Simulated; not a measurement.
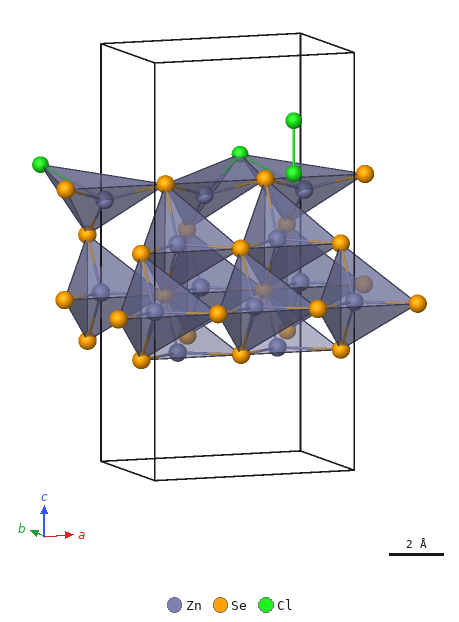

The input geometry (polyhedral view of the cell of the calculation, with the vacuum cut short, seen slightly off an axis; polyhedra are completed across the faces of the cell). An atom can appear more than once, as a periodic image.

**Geometry relaxation, with input and output: Zn4Se4Cl (part 1 of 3)**

Zn4Se4Cl (slab, 18 atoms in the cell), computed with DFT PBE+D3(BJ), scalar-relativistic, plane waves, PAW, no spin polarisation.

The structure derives from an entry of the Crystallography Open Database. The input holds or restrains some coordinates. Forces given for the steps count only the free coordinates. It belongs to a series of runs on one base structure; here: 1 Cl2 a cell, upright, over a hollow Zn-Zn-Se site.

## Input
```yaml
crystal:
  lattice:
    - [7.9972835124, 0.0, 0.0]
    - [0.0, 5.6549334027, 0.0]
    - [0.0, 0.0, 25.9960626343]
  atoms:
    - { symbol: Zn, position: [0.25, 0.5, 0.3077389108] }
    - { symbol: Zn, position: [0.75, 0.5, 0.3077389108] }
    - { symbol: Se, position: [0.5, 0.25, 0.3077389108] }
    - { symbol: Se, position: [0.0, 0.25, 0.3077389108] }
    - { symbol: Zn, position: [0.5, 0.0, 0.3846475144] }
    - { symbol: Zn, position: [0.0, 0.0, 0.3846475144] }
    - { symbol: Se, position: [0.75, 0.75, 0.3846475144] }
    - { symbol: Se, position: [0.25, 0.75, 0.3846475144] }
    - { symbol: Zn, position: [0.75, 0.5049888897, 0.4654121872] }
    - { symbol: Zn, position: [0.25, 0.5049888897, 0.4654121872] }
    - { symbol: Se, position: [0.0, 0.2536586323, 0.4618014868] }
    - { symbol: Se, position: [0.5, 0.2536586323, 0.4618014868] }
    - { symbol: Zn, position: [0.0, -0.067950658, 0.5214560653] }
    - { symbol: Zn, position: [0.5, -0.067950658, 0.5214560653] }
    - { symbol: Se, position: [0.25, 0.7281469241, 0.5458985535] }
    - { symbol: Se, position: [0.75, 0.7281469241, 0.5458985535] }
    - { symbol: Cl, position: [0.75, 0.1974152027, 0.5689789719] }
    - { symbol: Cl, position: [0.75, 0.1974152027, 0.6458406116] }
basis:
  ecutwfc: 420
kpoints:
  mp_grid: { grid: [2, 3, 1] }
hamiltonian:
  xc: pbe
  dispersion: d3bj
scf:
  occupations: { method: gaussian, width: 0.05 }
output:
  forces: true
  eigenvalues: true
  write_density: true
  write_potential: true
  elf: true
  volumetric_format: npy
relax:
  adjacent_minimum: "off"
  f_tol: 0.04
  max_steps: 100
  constraints: [{ sites: [0, 1, 2, 3, 4, 5, 6, 7] }]
efield:
  axis: 3
  dipole_correction: true
  ramp_width: 0.04
```

Run on 4 threads of Arm Neoverse V1, 24 GiB of memory available, shared host.

Run as:
```bash
dft run input.yaml --threads 4 --pin off --max-ram 10240MiB --backend cpu --events-out ev --progress --plain --runs-dir out
```

## What the program printed
```
Engine: dft, aarch64-unknown-linux-gnu
Pseudopotentials: kind: paw
Pseudopotential: Zn, paw, valence charge 12, recommended cutoff 420 eV (normal), Zn.paw
Pseudopotential: Se, paw, valence charge 16, recommended cutoff 420 eV (normal), Se.paw
Pseudopotential: Cl, paw, valence charge 7, recommended cutoff 420 eV (normal), Cl.paw
Functional definition: PBE
  parameter kappa = 0.804
  parameter beta = 0.06672455060314922
  exchange = pbe_x(kappa = kappa, mu = beta*pi^2/3)
  correlation = pbe_c(beta = beta)
Crystal: 18 atoms, lattice volume = 1175.649 Å³
Basis set: ecut = 420 eV, 23071 PW (Γ), exchange–correlation on 108×80×360 points (8 copies of the dense FFT grid, shifted against one another)
Bands: 143, of which v1, the nominal top of the filled ones, is band 119 counted from 1 (118 counted from 0)
Symmetry: 2 space group operations
Space group: Pm (ITA 6), of the structure as read, at distance tolerance 1.1e-4 Å
k-points: 4 of 6 (time reversal used)
Non-local potential: Zn, projectors of the file, l = 0: 2, l = 1: 2, l = 2: 3, l = 3: 1
Non-local potential: Se, projectors of the file, l = 0: 2, l = 1: 2, l = 2: 3, l = 3: 1
Non-local potential: Cl, projectors of the file, l = 0: 2, l = 1: 2, l = 2: 2
PAW form: soft (Blöchl's): semilocal exchange-correlation on the pseudo side does not see the compensation charge
PAW one-centre angular grid: Zn, 590 points (default); XC on 64 Gauss nodes
PAW one-centre angular grid: Se, 590 points (default); XC on 64 Gauss nodes
PAW one-centre angular grid: Cl, 110 points (default); XC on 64 Gauss nodes
Initial density: superposition of atomic densities (neutral atoms: chi_scale 0, normalization atom), corrected by the library's trained network
Initial wavefunctions: pseudopotential atomic-orbital guess
Functional: x = pbe(κ = 0.804, μ = 0.2195149727645171), c = pbe(β = 0.06672455060314922)
SCF iter   1: F=—  HF=-72475.125294 eV  |F-HF|=—  |Δ(HF+E_count)|=         —  Δρ=2.30e-3  dr2=1.33e-1  ethr=1.77e-3  p=-0.177 e·Å  D=-2.72e-2 V/Å  ΔV_dip=0.71 eV  dr2_dipole=1.01e-2  V_vac-E_F(+/−)=4.89/4.18 eV  ⟨swp⟩=7.0  Hψ=2351  notcnv=0  defer=50
efield: sawtooth ramp at fractional position 0.9568 (placed from the atoms, in the widest stretch of the axis that holds none; the zero of the levels goes with the place), width 0.0400; the density the first Hamiltonian is built on has a dipole p = -0.177 e·Å; the dipole correction subtracts the counter field D = -2.72e-2 V/Å, which shifts the + side's vacuum level by +0.71 eV against the − side's; the planar-averaged density in the ramp window peaks in size at 6.8e-6 e/Å³
preconditioner: auto → Resta (q_TF=auto, 2.091 Å⁻¹)  ε∞=2.7  [insulator: Δε(μ)=0.679 eV  Ē_g=10.477 eV  σ=0.050 eV  W_gap=1.00  n_scr=182 (ndim 8)  ℏωp=13.6 eV  f_vac=0.631  D(μ)=0.00/eV (n_scr^D=0)  ε∞_Penn≈2.7  vacuum switching on, ρ_ref=8.0e-3 e/Å³]
SCF iter   2: F=—  HF=-72475.090591 eV  |F-HF|=—  |Δ(HF+E_count)|=   3.47e-2  Δρ=1.28e-3  dr2=2.12e-2  ethr=5.61e-5  p=-0.067 e·Å  D=-1.03e-2 V/Å  ΔV_dip=0.27 eV  dr2_dipole=8.76e-4  V_vac-E_F(+/−)=4.69/4.42 eV  ⟨swp⟩=2.0  Hψ=1004  notcnv=0  defer=68
SCF iter   3: F=—  HF=-72475.087348 eV  |F-HF|=—  |Δ(HF+E_count)|=   3.24e-3  Δρ=4.76e-4  dr2=4.14e-3  ethr=8.90e-6  p=-0.084 e·Å  D=-1.29e-2 V/Å  ΔV_dip=0.33 eV  dr2_dipole=8.82e-4  V_vac-E_F(+/−)=4.69/4.36 eV  ⟨swp⟩=2.0  Hψ=884  notcnv=0  defer=68
SCF iter   4: F=—  HF=-72475.087110 eV  |F-HF|=—  |Δ(HF+E_count)|=   2.38e-4  Δρ=1.84e-4  dr2=9.10e-4  ethr=1.74e-6  p=-0.052 e·Å  D=-7.94e-3 V/Å  ΔV_dip=0.21 eV  dr2_dipole=2.15e-4  V_vac-E_F(+/−)=4.63/4.43 eV  ⟨swp⟩=2.0  Hψ=852  notcnv=0  defer=68
SCF iter   5: F=—  HF=-72475.087149 eV  |F-HF|=—  |Δ(HF+E_count)|=   3.89e-5  Δρ=8.19e-5  dr2=9.88e-5  ethr=3.82e-7  p=-0.058 e·Å  D=-8.88e-3 V/Å  ΔV_dip=0.23 eV  dr2_dipole=8.87e-6  V_vac-E_F(+/−)=4.63/4.40 eV  ⟨swp⟩=2.0  Hψ=822  notcnv=0  defer=68
SCF iter   6: F=-72475.087189 eV  HF=-72475.087189 eV  |F-HF|=1.31e-7  |Δ(HF+E_count)|=   4.02e-5  Δρ=2.71e-5  dr2=1.16e-5  ethr=1.68e-8  p=-0.056 e·Å  D=-8.60e-3 V/Å  ΔV_dip=0.22 eV  dr2_dipole=3.08e-8  V_vac-E_F(+/−)=4.63/4.41 eV  ⟨swp⟩=24.5  Hψ=6955  notcnv=0
SCF 1 converged in 6 iterations: F = -72475.087189 eV  dr2 = 1.16e-5
  greatest PAW one-centre occupation: 1.000 electrons in one spin orbital (limit 2), on the Se atom at site 15 (counted from 0), in its partial waves of l = 2
relax step   1: F+E_penalty+E_count = -72475.08718889 eV  Δ(F+E_penalty+E_count) = +0.000e0 eV  max|allowed force component| = 1.466e0 eV/Å  Δτ_max = 0.0000 Å  (6 SCF iters, dr2 threshold 4.00e-5 eV, accepted)
Initial density: handed on by an earlier stage of this run
Initial wavefunctions: those handed on with the density
iter 1 solved again at ethr=1.20e-4 eV; its pass at ethr=3.10e-3 eV (dr2=2.86e-1 eV) is discarded
SCF iter   1: F=—  HF=-72475.659291 eV  |F-HF|=—  |Δ(HF+E_count)|=         —  Δρ=7.53e-3  dr2=2.84e-1  ethr=1.20e-4  p=-0.056 e·Å  D=-8.59e-3 V/Å  ΔV_dip=0.22 eV  dr2_dipole=2.67e-5  V_vac-E_F(+/−)=4.92/4.69 eV  ⟨swp⟩=1.0  Hψ=1894  notcnv=0  defer=65
efield: sawtooth ramp at fractional position 0.9568 (handed on by an earlier solve), width 0.0400; the density the first Hamiltonian is built on has a dipole p = -0.056 e·Å; the dipole correction subtracts the counter field D = -8.59e-3 V/Å, which shifts the + side's vacuum level by +0.22 eV against the − side's; the planar-averaged density in the ramp window peaks in size at 1.3e-6 e/Å³
preconditioner: auto → Resta (q_TF=auto, 2.091 Å⁻¹)  ε∞=2.7  [insulator: Δε(μ)=0.749 eV  Ē_g=10.444 eV  σ=0.050 eV  W_gap=1.00  n_scr=182 (ndim 8)  ℏωp=13.6 eV  f_vac=0.630  D(μ)=0.00/eV (n_scr^D=0)  ε∞_Penn≈2.7  vacuum switching on, ρ_ref=7.9e-3 e/Å³]
SCF iter   2: F=—  HF=-72475.594383 eV  |F-HF|=—  |Δ(HF+E_count)|=   6.49e-2  Δρ=3.28e-3  dr2=4.56e-2  ethr=1.19e-4  p=-0.059 e·Å  D=-9.14e-3 V/Å  ΔV_dip=0.24 eV  dr2_dipole=1.19e-4  V_vac-E_F(+/−)=4.97/4.73 eV  ⟨swp⟩=2.0  Hψ=829  notcnv=0  defer=65
SCF iter   3: F=—  HF=-72475.589948 eV  |F-HF|=—  |Δ(HF+E_count)|=   4.43e-3  Δρ=7.95e-4  dr2=5.28e-3  ethr=1.92e-5  p=-0.029 e·Å  D=-4.41e-3 V/Å  ΔV_dip=0.11 eV  dr2_dipole=5.69e-5  V_vac-E_F(+/−)=4.87/4.75 eV  ⟨swp⟩=2.0  Hψ=841  notcnv=0  defer=67
SCF iter   4: F=—  HF=-72475.589988 eV  |F-HF|=—  |Δ(HF+E_count)|=   4.05e-5  Δρ=2.32e-4  dr2=8.96e-4  ethr=2.22e-6  p=-0.038 e·Å  D=-5.80e-3 V/Å  ΔV_dip=0.15 eV  dr2_dipole=5.68e-5  V_vac-E_F(+/−)=4.90/4.75 eV  ⟨swp⟩=2.0  Hψ=871  notcnv=0  defer=68
SCF iter   5: F=-72475.589878 eV  HF=-72475.589953 eV  |F-HF|=7.43e-5  |Δ(HF+E_count)|=   3.57e-5  Δρ=6.29e-5  dr2=9.88e-5  ethr=4.20e-8  p=-0.031 e·Å  D=-4.69e-3 V/Å  ΔV_dip=0.12 eV  dr2_dipole=1.88e-5  V_vac-E_F(+/−)=4.88/4.76 eV  ⟨swp⟩=20.5  Hψ=5866  notcnv=0
SCF 2 converged in 5 iterations: F = -72475.589878 eV  dr2 = 9.88e-5
relax step   2: F+E_penalty+E_count = -72475.58987840 eV  Δ(F+E_penalty+E_count) = -5.027e-1 eV  max|allowed force component| = 7.310e-1 eV/Å  Δτ_max = 0.1941 Å  (5 SCF iters, dr2 threshold 1.00e-4 eV, accepted)
[... from here on the SCF iterations and repeated set-up lines of each step are left out, up to the last step ...]
SCF 3 converged in 6 iterations: F = -72475.836483 eV  dr2 = 1.21e-5
relax step   3: F+E_penalty+E_count = -72475.83648334 eV  Δ(F+E_penalty+E_count) = -2.466e-1 eV  max|allowed force component| = 5.022e-1 eV/Å  Δτ_max = 0.1970 Å  (6 SCF iters, dr2 threshold 3.34e-5 eV, accepted)
SCF 4 converged in 6 iterations: F = -72476.004025 eV  dr2 = 1.23e-5
relax step   4: F+E_penalty+E_count = -72476.00402487 eV  Δ(F+E_penalty+E_count) = -1.675e-1 eV  max|allowed force component| = 3.588e-1 eV/Å  Δτ_max = 0.1978 Å  (6 SCF iters, dr2 threshold 6.27e-5 eV, accepted)
SCF 5 converged in 6 iterations: F = -72476.134167 eV  dr2 = 1.40e-5
relax step   5: F+E_penalty+E_count = -72476.13416703 eV  Δ(F+E_penalty+E_count) = -1.301e-1 eV  max|allowed force component| = 3.332e-1 eV/Å  Δτ_max = 0.1984 Å  (6 SCF iters, dr2 threshold 6.07e-5 eV, accepted)
SCF 6 converged in 6 iterations: F = -72476.260383 eV  dr2 = 1.21e-5
relax step   6: F+E_penalty+E_count = -72476.26038301 eV  Δ(F+E_penalty+E_count) = -1.262e-1 eV  max|allowed force component| = 4.393e-1 eV/Å  Δτ_max = 0.1951 Å  (6 SCF iters, dr2 threshold 5.67e-5 eV, accepted)
SCF 7 converged in 6 iterations: F = -72476.387356 eV  dr2 = 1.48e-5
relax step   7: F+E_penalty+E_count = -72476.38735623 eV  Δ(F+E_penalty+E_count) = -1.270e-1 eV  max|allowed force component| = 5.386e-1 eV/Å  Δτ_max = 0.1954 Å  (6 SCF iters, dr2 threshold 1.00e-4 eV, accepted)
SCF 8 converged in 6 iterations: F = -72476.499643 eV  dr2 = 8.83e-6
relax step   8: F+E_penalty+E_count = -72476.49964288 eV  Δ(F+E_penalty+E_count) = -1.123e-1 eV  max|allowed force component| = 3.688e-1 eV/Å  Δτ_max = 0.2000 Å  (6 SCF iters, dr2 threshold 1.00e-4 eV, accepted)
SCF 9 converged in 6 iterations: F = -72476.594596 eV  dr2 = 1.11e-5
relax step   9: F+E_penalty+E_count = -72476.59459552 eV  Δ(F+E_penalty+E_count) = -9.495e-2 eV  max|allowed force component| = 3.569e-1 eV/Å  Δτ_max = 0.1947 Å  (6 SCF iters, dr2 threshold 6.38e-5 eV, accepted)
SCF 10 converged in 5 iterations: F = -72476.632467 eV  dr2 = 4.86e-5
relax step  10: F+E_penalty+E_count = -72476.63246681 eV  Δ(F+E_penalty+E_count) = -3.787e-2 eV  max|allowed force component| = 1.381e-1 eV/Å  Δτ_max = 0.2000 Å  (5 SCF iters, dr2 threshold 5.97e-5 eV, accepted)
SCF 11 converged in 7 iterations: F = -72476.648016 eV  dr2 = 1.85e-7
relax step  11: F+E_penalty+E_count = -72476.64801631 eV  Δ(F+E_penalty+E_count) = -1.555e-2 eV  max|allowed force component| = 4.330e-2 eV/Å  Δτ_max = 0.2000 Å  (7 SCF iters, dr2 threshold 2.85e-6 eV, accepted)
SCF 12 converged in 8 iterations: F = -72476.651868 eV  dr2 = 3.28e-8
relax step  12: F+E_penalty+E_count = -72476.65186792 eV  Δ(F+E_penalty+E_count) = -3.852e-3 eV  max|allowed force component| = 7.914e-2 eV/Å  Δτ_max = 0.1117 Å  (8 SCF iters, accepted)
SCF 13 converged in 7 iterations: F = -72476.652005 eV  dr2 = 6.02e-8
relax step  13: F+E_penalty+E_count = -72476.65200488 eV  Δ(F+E_penalty+E_count) = -1.370e-4 eV  max|allowed force component| = 7.471e-2 eV/Å  Δτ_max = 0.0461 Å  (7 SCF iters, accepted)
SCF 14 converged in 5 iterations: F = -72476.652736 eV  dr2 = 1.54e-6
relax step  14: F+E_penalty+E_count = -72476.65273626 eV  Δ(F+E_penalty+E_count) = -7.314e-4 eV  max|allowed force component| = 1.878e-2 eV/Å  Δτ_max = 0.0261 Å  (5 SCF iters, dr2 threshold 4.97e-6 eV, accepted)
iter 1 solved again at ethr=6.48e-10 eV; its pass at ethr=3.10e-3 eV (dr2=1.54e-6 eV) is discarded
SCF iter   1: F=—  HF=-72476.652793 eV  |F-HF|=—  |Δ(HF+E_count)|=         —  Δρ=1.04e-5  dr2=1.54e-6  ethr=6.48e-10  p=-0.404 e·Å  D=-6.23e-2 V/Å  ΔV_dip=1.62 eV  dr2_dipole=1.70e-7  V_vac-E_F(+/−)=6.13/4.51 eV  ⟨swp⟩=1.0  Hψ=1352  notcnv=0
efield: sawtooth ramp at fractional position 0.9568 (handed on by an earlier solve), width 0.0400; the density the first Hamiltonian is built on has a dipole p = -0.404 e·Å; the dipole correction subtracts the counter field D = -6.23e-2 V/Å, which shifts the + side's vacuum level by +1.62 eV against the − side's; the planar-averaged density in the ramp window peaks in size at 5.2e-6 e/Å³
preconditioner: auto → Resta (q_TF=auto, 2.091 Å⁻¹)  ε∞=2.7  [insulator: Δε(μ)=1.380 eV  Ē_g=10.433 eV  σ=0.050 eV  W_gap=1.00  n_scr=182 (ndim 8)  ℏωp=13.6 eV  f_vac=0.621  D(μ)=0.00/eV (n_scr^D=0)  ε∞_Penn≈2.7  vacuum switching on, ρ_ref=7.9e-3 e/Å³]
SCF iter   2: F=—  HF=-72476.652737 eV  |F-HF|=—  |Δ(HF+E_count)|=   5.60e-5  Δρ=5.64e-6  dr2=3.78e-7  ethr=6.48e-10  p=-0.404 e·Å  D=-6.22e-2 V/Å  ΔV_dip=1.62 eV  dr2_dipole=3.23e-8  V_vac-E_F(+/−)=6.13/4.51 eV  ⟨swp⟩=2.0  Hψ=620  notcnv=0
SCF iter   3: F=—  HF=-72476.652737 eV  |F-HF|=—  |Δ(HF+E_count)|=   2.21e-7  Δρ=3.10e-6  dr2=1.30e-7  ethr=4.20e-11  p=-0.404 e·Å  D=-6.22e-2 V/Å  ΔV_dip=1.62 eV  dr2_dipole=1.55e-8  V_vac-E_F(+/−)=6.13/4.51 eV  ⟨swp⟩=11.8  Hψ=3922  notcnv=0
SCF iter   4: F=-72476.652737 eV  HF=-72476.652737 eV  |F-HF|=9.71e-9  |Δ(HF+E_count)|=   1.18e-7  Δρ=8.10e-7  dr2=1.78e-8  ethr=4.20e-11  p=-0.404 e·Å  D=-6.22e-2 V/Å  ΔV_dip=1.62 eV  dr2_dipole=3.30e-9  V_vac-E_F(+/−)=6.13/4.51 eV  ⟨swp⟩=10.5  Hψ=3848  notcnv=0
SCF 15 converged in 4 iterations: F = -72476.652737 eV  dr2 = 1.78e-8
relax step  15: F+E_penalty+E_count = -72476.65273707 eV  Δ(F+E_penalty+E_count) = -8.127e-7 eV  max|allowed force component| = 1.846e-2 eV/Å  Δτ_max = 0.0000 Å  (4 SCF iters, accepted)
```

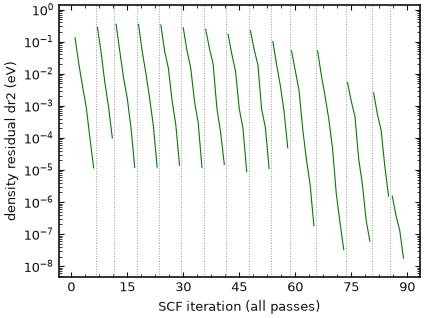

Convergence of the self-consistent field: density residual dr2 against the SCF iteration. The dotted lines part the SCF passes of the relaxation: geometry steps, rejected trials and re-solves on a re-selected basis. The 15 passes take 4 to 8 iterations each, 89 in all.

Cost: the PBE+D3(BJ) relaxation behind this (18 atoms in its input) took 8.3 min of wall time on 4 threads of Arm Neoverse V1. The machine was shared, and the program was a development build.
